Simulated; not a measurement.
# Single-point calculation, with input and output: MgSiH2F (charge +1)

System: MgSiH2F, charge +1.
Method: RKS wB97M-V/def2-TZVPP.

The geometry comes from this level: PBE0-D4/def2-TZVP.

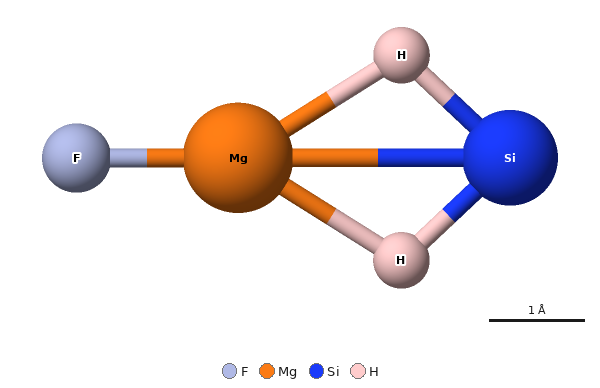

Figure 1. The input geometry (ball-and-stick view, seen on its broad side). Sticks mark near contacts.

**Input**
```yaml
crystal:
  periodic: [false, false, false]
  atoms:
    - {symbol: F, position_ang: [-0.413681, -2.398662, 2.106240]}
    - {symbol: Mg, position_ang: [-0.177219, -1.055819, 1.063492]}
    - {symbol: Si, position_ang: [0.180525, 1.228894, -0.678242]}
    - {symbol: H, position_ang: [-0.607633, -0.150808, -0.727615]}
    - {symbol: H, position_ang: [0.688551, 0.780269, 0.759876]}
basis:
  gaussian: {orbitals: def2-TZVPP}
total_charge: 1
hamiltonian: {xc: {name: wB97M-V}}
```

Run as:
```bash
dft run in.yaml --threads 2 --pin off --events-out ev --progress --plain --max-ram 4352MiB
```

**The program's output**
```
Functional definition: wB97M-V
  name "wB97M-V"
  cite "Mardirossian & Head-Gordon, J. Chem. Phys. 144, 214110 (2016) doi:10.1063/1.4952647"
  cite "Becke, J. Chem. Phys. 107, 8554 (1997) doi:10.1063/1.475007"
  cite "Vydrov & Van Voorhis, J. Chem. Phys. 133, 244103 (2010) doi:10.1063/1.3521275"
  # Of w^i u^j: cxij and so on, Table III.
  parameter omega = 0.3/bohr
  parameter cx = 0.15
  parameter cx01 = 1.007
  parameter cx10 = 0.259
  parameter css00 = 0.443
  parameter css04 = -1.437
  parameter css10 = -4.535
  parameter css20 = -3.390
  parameter css43 = 4.278
  parameter cos00 = 1.000
  parameter cos10 = 1.358
  parameter cos20 = 2.924
  parameter cos21 = -8.812
  parameter cos60 = -1.390
  parameter cos61 = 9.142
  parameter b = 6.0
  parameter c = 0.01
  gx(w, u) = 1 - cx + cx01*u + cx10*w
  gss(w, u) = css00 + css04*u^4 + css10*w + css20*w^2 + css43*w^4*u^3
  gos(w, u) = cos00 + cos10*w + (cos20 + cos21*u)*w^2 + (cos60 + cos61*u)*w^6
  exchange = spin_sum(e_x_unif_sr(omega)*gx(b97_w, b97_u_x)) + cx*exact_x_sr(omega) + exact_x_lr(omega)
  correlation = spin_sum(e_c_pw_mod_same_spin*gss(b97_w, b97_u_same))
      + integral(e_c_pw_mod_opposite_spin*gos(b97_w_opposite, b97_u_opposite)) + vv10(b, c)
853 factors; their error is unknown
196 factors; integrals over basis functions are off by at most 2.9e-5 eV
mean field evaluation 1: about -16052.4386 eV, gradient 8.5e1 eV
mean field evaluation 2: about -15833.2642 eV, gradient 2.8e2 eV
mean field evaluation 4: about -16063.8184 eV, gradient 5.1e0 eV
mean field evaluation 8: about -16063.8933 eV, gradient 1.1e-1 eV
mean field evaluation 16: about -16063.9130 eV, gradient 6.8e-5 eV
mean field -16063.91296989 eV, -590.3379131323 hartree, gradient 6.8e-5 eV, S^2 0.000000; 0 other end points of the search recorded, 0 dependent functions left out
reference -16063.91302376 eV, -590.3379151117 hartree; 18, 18 occupied and 115, 115 virtual orbitals, 853 factors
Total energy: -16063.91302376 eV, -590.3379151117 hartree
```

**Results in brief**

| quantity | value |
| --- | --- |
| outcome | converged |
| total energy | −16063.9130 eV |
| SCF solution under orbital rotations | stable |
| hardware | 2 threads of Arm Neoverse V1, 23 GiB of memory available, shared host |
| wall time | 6 s (CPU time 11 s) |
| peak memory | 0.32 GiB |
